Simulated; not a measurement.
## Molecular dynamics of Pnma (COD entry) SnSO4, displaced supercell (96 atoms)

Wanted: a short trajectory of Pnma (COD entry) SnSO4, displaced supercell (96 atoms) with its pair distributions.

Calculated with an electronic-structure code; Kohn-Sham DFT, PBE, PAW (set soft_2), plane waves.

## Step 1: Starting point

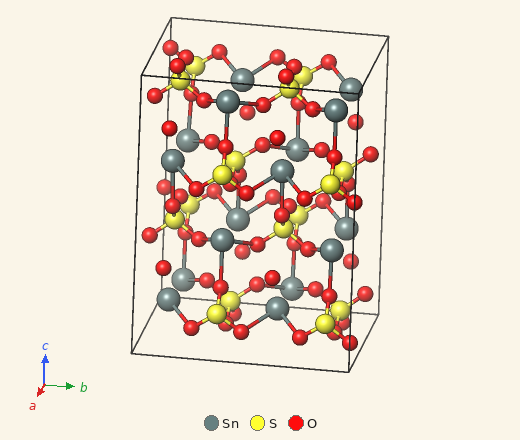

The cell as given, slightly off an axis (tin teal, sulfur yellow, oxygen red). Bonds to atoms that aren't drawn are left out.

The cell holds 96 atoms: 16 Sn, 16 S and 64 O. Its edges and angles: a = 8.799 Å, b = 10.638 Å, c = 14.230 Å, α = 90.0°, β = 90.0°, γ = 90.0°. It derives from SnSO4 (Pnma, COD entry), repeated 1×2×2. Pnma (COD entry) SnSO4 (cell 8.799, 5.319, 7.115, 90, 90, 90), 1 x 2 x 2 conventional cells; every coordinate displaced by a Gaussian of 0.02 Å.

Before any run, some limits are plain. The Brillouin zone is sampled at Γ only, in a cell whose shortest periodic width is 9 Å.

## Step 2: Single point at the start

A single point comes first, to see the forces before anything moves.

The input, input.yaml:

```yaml
crystal:
  lattice:
    - [8.799, 0.0, 0.0]
    - [0.0, 10.638, 0.0]
    - [0.0, 0.0, 14.23]
  atoms:
    - { symbol: Sn, position: [0.2079, 0.12513, 0.11014] }
    - { symbol: Sn, position: [0.29312, 0.37618, 0.36109] }
    - { symbol: Sn, position: [0.79318, 0.37193, 0.39021] }
    - { symbol: Sn, position: [0.70755, 0.12425, 0.14226] }
    - { symbol: S, position: [0.06547, 0.12305, 0.35047] }
    - { symbol: S, position: [0.43275, 0.37384, 0.0966] }
    - { symbol: S, position: [0.93046, 0.37603, 0.15302] }
    - { symbol: S, position: [0.56901, 0.12143, 0.4015] }
    - { symbol: O, position: [0.91525, 0.12195, 0.29802] }
    - { symbol: O, position: [0.58266, 0.37505, 0.04693] }
    - { symbol: O, position: [0.07947, 0.37536, 0.20111] }
    - { symbol: O, position: [0.41432, 0.12343, 0.4518] }
    - { symbol: O, position: [0.19168, 0.12516, 0.27658] }
    - { symbol: O, position: [0.30816, 0.37472, 0.02579] }
    - { symbol: O, position: [0.80513, 0.37357, 0.22256] }
    - { symbol: O, position: [0.69181, 0.12543, 0.4751] }
    - { symbol: O, position: [0.08802, 0.00817, 0.40923] }
    - { symbol: O, position: [0.41627, 0.49053, 0.16083] }
    - { symbol: O, position: [0.91222, 0.25939, 0.09132] }
    - { symbol: O, position: [0.5867, 0.23775, 0.34172] }
    - { symbol: O, position: [0.91054, 0.4886, 0.09223] }
    - { symbol: O, position: [0.59013, 0.01213, 0.34111] }
    - { symbol: O, position: [0.08873, 0.23804, 0.41067] }
    - { symbol: O, position: [0.41307, 0.25994, 0.15907] }
    - { symbol: Sn, position: [0.21071, 0.12343, 0.61061] }
    - { symbol: Sn, position: [0.29146, 0.37426, 0.86085] }
    - { symbol: Sn, position: [0.7938, 0.37508, 0.88744] }
    - { symbol: Sn, position: [0.70955, 0.12076, 0.64068] }
    - { symbol: S, position: [0.06937, 0.12634, 0.84909] }
    - { symbol: S, position: [0.43141, 0.37232, 0.59979] }
    - { symbol: S, position: [0.9336, 0.37965, 0.65354] }
    - { symbol: S, position: [0.57365, 0.12531, 0.90165] }
    - { symbol: O, position: [0.91734, 0.12717, 0.80021] }
    - { symbol: O, position: [0.58086, 0.37248, 0.54814] }
    - { symbol: O, position: [0.08027, 0.37514, 0.70141] }
    - { symbol: O, position: [0.4146, 0.12705, 0.95092] }
    - { symbol: O, position: [0.19111, 0.12992, 0.77485] }
    - { symbol: O, position: [0.31009, 0.3757, 0.52415] }
    - { symbol: O, position: [0.8045, 0.37312, 0.72617] }
    - { symbol: O, position: [0.69278, 0.12423, 0.97759] }
    - { symbol: O, position: [0.08777, 0.01281, 0.90981] }
    - { symbol: O, position: [0.41258, 0.49285, 0.66094] }
    - { symbol: O, position: [0.90769, 0.25894, 0.58935] }
    - { symbol: O, position: [0.59188, 0.23932, 0.84147] }
    - { symbol: O, position: [0.91547, 0.49036, 0.59148] }
    - { symbol: O, position: [0.58706, 0.01222, 0.84129] }
    - { symbol: O, position: [0.0905, 0.23806, 0.91084] }
    - { symbol: O, position: [0.41713, 0.25949, 0.65746] }
    - { symbol: Sn, position: [0.20606, 0.6254, 0.11074] }
    - { symbol: Sn, position: [0.29283, 0.87657, 0.36175] }
    - { symbol: Sn, position: [0.7933, 0.87632, 0.3874] }
    - { symbol: Sn, position: [0.70575, 0.62473, 0.14298] }
    - { symbol: S, position: [0.0702, 0.62431, 0.34612] }
    - { symbol: S, position: [0.42727, 0.87849, 0.0955] }
    - { symbol: S, position: [0.93235, 0.8761, 0.15183] }
    - { symbol: S, position: [0.57249, 0.62316, 0.40374] }
    - { symbol: O, position: [0.9153, 0.62378, 0.29608] }
    - { symbol: O, position: [0.58325, 0.87484, 0.04885] }
    - { symbol: O, position: [0.08326, 0.87521, 0.20004] }
    - { symbol: O, position: [0.41763, 0.62432, 0.45101] }
    - { symbol: O, position: [0.19611, 0.62813, 0.27235] }
    - { symbol: O, position: [0.30693, 0.87441, 0.02713] }
    - { symbol: O, position: [0.8026, 0.8736, 0.22378] }
    - { symbol: O, position: [0.69423, 0.62853, 0.47575] }
    - { symbol: O, position: [0.09244, 0.50839, 0.40858] }
    - { symbol: O, position: [0.40939, 0.98796, 0.1585] }
    - { symbol: O, position: [0.91278, 0.75976, 0.09066] }
    - { symbol: O, position: [0.58841, 0.7405, 0.33976] }
    - { symbol: O, position: [0.91222, 0.98965, 0.08714] }
    - { symbol: O, position: [0.5878, 0.50846, 0.34099] }
    - { symbol: O, position: [0.08777, 0.73874, 0.40876] }
    - { symbol: O, position: [0.41184, 0.75947, 0.1607] }
    - { symbol: Sn, position: [0.20817, 0.62753, 0.61044] }
    - { symbol: Sn, position: [0.29398, 0.87486, 0.86104] }
    - { symbol: Sn, position: [0.79178, 0.87264, 0.88929] }
    - { symbol: Sn, position: [0.70997, 0.62546, 0.63752] }
    - { symbol: S, position: [0.06909, 0.62257, 0.84603] }
    - { symbol: S, position: [0.4333, 0.87237, 0.59653] }
    [... 12 atom lines left out ...]
    - { symbol: O, position: [0.91762, 0.75886, 0.59057] }
    - { symbol: O, position: [0.58611, 0.73898, 0.84185] }
    - { symbol: O, position: [0.91109, 0.98755, 0.591] }
    - { symbol: O, position: [0.58705, 0.511, 0.8418] }
    - { symbol: O, position: [0.08834, 0.74126, 0.90795] }
    - { symbol: O, position: [0.41009, 0.76468, 0.66064] }
kpoints:
  mp_grid: { grid: [1, 1, 1] }
hamiltonian:
  xc: pbe
scf:
  occupations: { method: fermi_dirac, width: 0.05 }
output:
  forces: true
  stress: true
```

Run with:

```sh
$ dft run input.yaml --threads 4 --pin off --max-ram 8192MiB --backend cpu --events-out ev --progress --plain --runs-dir out
```

Numbers of over 12 decimals in the logs are rounded to 6 here.

What it wrote:

```text
Engine: dft, aarch64-unknown-linux-gnu
Pseudopotentials: kind: paw
Pseudopotential: Sn, paw, valence charge 14, recommended cutoff 420 eV (normal), Sn.paw
Pseudopotential: S, paw, valence charge 6, recommended cutoff 420 eV (normal), S.paw
Pseudopotential: O, paw, valence charge 6, recommended cutoff 420 eV (normal), O.paw
[... 5 lines on functional and potentials left out ...]
Crystal: 96 atoms, lattice volume = 1331.982 Å³
Basis set: ecut = 420 eV, 25989 PW (Γ), exchange–correlation on 120×144×192 points (8 copies of the dense FFT grid, shifted against one another)
Bands: 448, of which v1, the nominal top of the filled ones, is band 352 counted from 1 (351 counted from 0)
Symmetry: 1 space group operations
Space group: P1 (ITA 1), of the structure as read, at distance tolerance 1.1e-4 Å
k-points: 1
[... 7 lines on functional and potentials left out ...]
Initial density: superposition of atomic densities (neutral atoms: chi_scale 0, normalization atom), corrected by the library's trained network
Initial wavefunctions: pseudopotential atomic-orbital guess
Functional: x = pbe(κ = 0.804, μ = 0.219515), c = pbe(β = 0.066725)
SCF iter   1: F=—  HF=-147103.607914 eV  |F-HF|=—  |Δ(HF+E_count)|=         —  Δρ=2.89e-3  dr2=1.35e-1  ethr=1.77e-3  ⟨swp⟩=5.0  Hψ=1962  notcnv=0  defer=52
preconditioner: auto → Resta (q_TF=auto, 2.453 Å⁻¹)  ε∞=3.5  [insulator: Δε(μ)=3.789 eV  Ē_g=17.226 eV  σ=0.050 eV  W_gap=1.00  n_scr=336 (ndim 8)  ℏωp=27.0 eV  f_vac=0.037  D(μ)=0.00/eV (n_scr^D=0)  ε∞_Penn≈3.5]
SCF iter   2: F=—  HF=-147103.516312 eV  |F-HF|=—  |Δ(HF+E_count)|=   9.16e-2  Δρ=1.36e-3  dr2=1.85e-2  ethr=1.92e-5  ⟨swp⟩=2.0  Hψ=772  notcnv=0  defer=52
SCF iter   3: F=—  HF=-147103.562525 eV  |F-HF|=—  |Δ(HF+E_count)|=   4.62e-2  Δρ=5.91e-4  dr2=5.03e-3  ethr=2.62e-6  ⟨swp⟩=3.0  Hψ=567  notcnv=0  defer=12
automatic band count: iteration 3 solves 408 bands in place of 448: the levels show a gap, and the empty bands left out lie too high to hold charge; the band table lists the bands solved (type scf.n_extra_bands for more)
SCF iter   4: F=—  HF=-147103.569681 eV  |F-HF|=—  |Δ(HF+E_count)|=   7.16e-3  Δρ=2.21e-4  dr2=5.93e-4  ethr=7.14e-7  ⟨swp⟩=2.0  Hψ=567  notcnv=0  defer=12
SCF iter   5: F=—  HF=-147103.569749 eV  |F-HF|=—  |Δ(HF+E_count)|=   6.80e-5  Δρ=9.51e-5  dr2=1.08e-4  ethr=8.43e-8  ⟨swp⟩=3.0  Hψ=697  notcnv=0  defer=12
SCF iter   6: F=—  HF=-147103.569846 eV  |F-HF|=—  |Δ(HF+E_count)|=   9.77e-5  Δρ=2.93e-5  dr2=9.45e-6  ethr=1.53e-8  ⟨swp⟩=2.0  Hψ=614  notcnv=0  defer=12
SCF iter   7: F=—  HF=-147103.570468 eV  |F-HF|=—  |Δ(HF+E_count)|=   6.21e-4  Δρ=1.10e-5  dr2=1.28e-6  ethr=1.34e-9  ⟨swp⟩=2.0  Hψ=711  notcnv=0  defer=12
SCF iter   8: F=—  HF=-147103.570468 eV  |F-HF|=—  |Δ(HF+E_count)|=   6.48e-7  Δρ=5.97e-6  dr2=3.67e-7  ethr=1.82e-10  ⟨swp⟩=2.0  Hψ=710  notcnv=0  defer=12
SCF iter   9: F=-147103.570468 eV  HF=-147103.570468 eV  |F-HF|=1.63e-8  |Δ(HF+E_count)|=   1.03e-7  Δρ=1.31e-6  dr2=1.99e-8  ethr=1.42e-11  ⟨swp⟩=2.0  Hψ=1368  notcnv=0
SCF 1 converged in 9 iterations: F = -147103.570468 eV  dr2 = 1.99e-8
  greatest PAW one-centre occupation: 0.993 electrons in one spin orbital (limit 2), on the Sn atom at site 49 (counted from 0), in its partial waves of l = 2
SCF converged after 9 iterations
Free energy (F): -147103.570468 eV
Harris-Foulkes:  -147103.570468 eV  (|F-HF|=1.63e-8)
Internal energy: -147103.570468 eV  (E = F + TS)
E sigma→0 (E₀):  -147103.570468 eV
Fermi energy:    7.329759 eV
--- Per-component energies (eV) ---
  E_band       = -3518.004045
  E_kinetic    = 16080.960060
  E_local      = -42819.488025  (includes V_loc(G=0)·N_el)
  E_nonlocal   = 2953.854131
  E_hartree    = 18593.364111
  E_xc         = -12428.149013
  E_vxc        = -8994.434721  (∫ρ·V_xc dr)
  E_paw        = -85828.556063  (= ΣΔE_a)
  E_vpaw       = -7925.784283  (= ΣTr[D̂ρ^β])
  E_aug_tail   = 0.155720  (compensation charges beyond the density's cutoff)
  E_ewald      = -43655.711390
  E_smearing   = -0.000000  (= −TS)
  E_closure    = 0.000000  (closes the sum)
  Σ components = -147103.570468   (vs F -147103.570468, Δ=0.00e0)
--- Forces (eV/Å), atoms counted from 1 ---
  atom   1  Sn     0.11971583     0.25550322     0.34447426
  atom   2  Sn    -0.03496817    -0.19801870     0.14050325
  atom   3  Sn    -0.39406442    -0.20742159    -0.38419965
  atom   4  Sn     0.43605453     0.14503868    -0.48313818
  atom   5  S      0.09843083     0.71252690    -2.40060160
  atom   6  S      1.17212423     0.98856678     0.50854684
  atom   7  S      0.71945786    -1.21351211    -0.50398751
  atom   8  S     -2.05835595     2.44929435     2.64093060
  atom   9  O      1.04684528     0.03409869     1.69138124
  atom  10  O     -0.70234292    -0.09734293     1.05224640
  atom  11  O      0.07640865     0.07960326    -0.43926520
  atom  12  O      1.75071853    -0.34720840    -1.63501089
  atom  13  O     -0.05459162    -0.12819503     0.35287335
  atom  14  O     -0.91436188     0.07054334    -0.33495717
[...]
atom  95  O     -0.09818267    -1.11680462    -0.92586150
  atom  96  O      0.02397925    -1.20472555     0.00074064
  max |Σ_I F_I| component: 4.92e-5 eV/Å
--- Stress (GPa, compression-positive) ---
       -0.426560      -0.170751       0.745724
       -0.170751       0.781208      -0.395206
        0.745725      -0.395206      -1.896229
  P = ⅓ Tr σ = -0.5139 GPa (-5.139 kbar)
```

It took 17 s on 4 threads of Arm Neoverse V2, shared host; peak memory 1.8 GiB.

Read from the output:

* free energy: -147103.5705 eV
* free energy per atom: -1532.3289 eV/atom
* SCF cycles: 9
* pressure: -0.5139 GPa
* r.m.s. force component: 0.9535 eV/Å
* longest force: 5.388 eV/Å
* Fermi energy: 7.33 eV

The r.m.s. force component of 0.95 eV/Å and the pressure of -0.51 GPa set the starting point.

Length of the force by element:

| element | coordination | atoms | mean length of the force (eV/Å) | spread | least | most |
| --- | --- | --- | --- | --- | --- | --- |
| O | all | 64 | 1.17 | 0.664 | 0.246 | 3.30 |
| S | all | 16 | 2.71 | 1.26 | 0.475 | 5.39 |
| Sn | all | 16 | 0.430 | 0.161 | 0.128 | 0.667 |

[end of part 1 of 3]

[Logs are printed without paths, hosts, clocks, repeated set-up lines and the standing remarks that a program may print on its own settings, such as how far it seeks lower states.]

[Hosts, paths, dates, database ids (printed as entryN), source tags and the programs' standing remarks are cut or masked in the printed files.]
